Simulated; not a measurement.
**Whose spectrum is this?**

Method: LDA, independent particles, without spin-orbit coupling, line width 0.15 eV (Gaussian); metals get a typed carrier damping. The response is along the first axis of the cell.

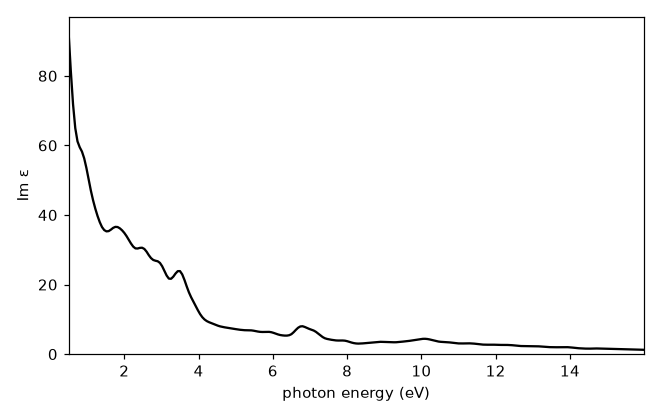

All candidates were run at this level. Which one is shown?
A. Al2Pt (Fm-3m)
B. ZnCu (Pm-3m)
C. AlCr4B (I422)

C. AlCr4B (I422): a metal, with a Drude term, main peak of the conductivity above 1 eV at 3.50 eV. The others: Al2Pt (Fm-3m), a metal, with a Drude term, main peak of the conductivity above 1 eV at 8.42 eV; ZnCu (Pm-3m), a metal, with a Drude term, main peak of the conductivity above 1 eV at 3.06 eV.

Cells made by substitution are models, which may or may not match a known phase.

Wall times in the study that this comes from, which may hold more runs than are used here (cutoff 420 eV), on shared hosts:

| run | level | formula | atoms | k-mesh | dense mesh | hardware | wall time |
| --- | --- | --- | --- | --- | --- | --- | --- |
| cell relaxation | PBE, spin-polarised | AlCr4B | 6 | 7×7×7 | – | 2 threads of Arm Neoverse V2 | 82 s |
| SCF and bands | PBE, spin-polarised | AlCr4B | 6 | 7×7×7 | – | 2 threads of Arm Neoverse V2 | 27 s |
| SCF and optical response | LDA | AlCr4B | 6 | 9×9×9 | 9×9×9 | 2 threads of Arm Neoverse V2 | 12 min |
| SCF and bands | PBE | Al2Pt | 3 | 7×7×7 | – | 2 threads of Intel Xeon Platinum 8259CL at 2.50GHz (Skylake/Cascade Lake) | 9.4 s |
| SCF and optical response | LDA | Al2Pt | 3 | 9×9×9 | 12×12×12 | 2 threads of Intel Xeon Platinum 8259CL at 2.50GHz (Skylake/Cascade Lake) | 32 s |
| SCF and bands | PBE | ZnCu | 2 | 8×8×8 | – | 4 threads of AMD EPYC 7R13 (Zen 3) | 0.6 s |
| SCF and optical response | LDA | ZnCu | 2 | 10×10×10 | 12×12×12 | 4 threads of AMD EPYC 7R13 (Zen 3) | 19 s |
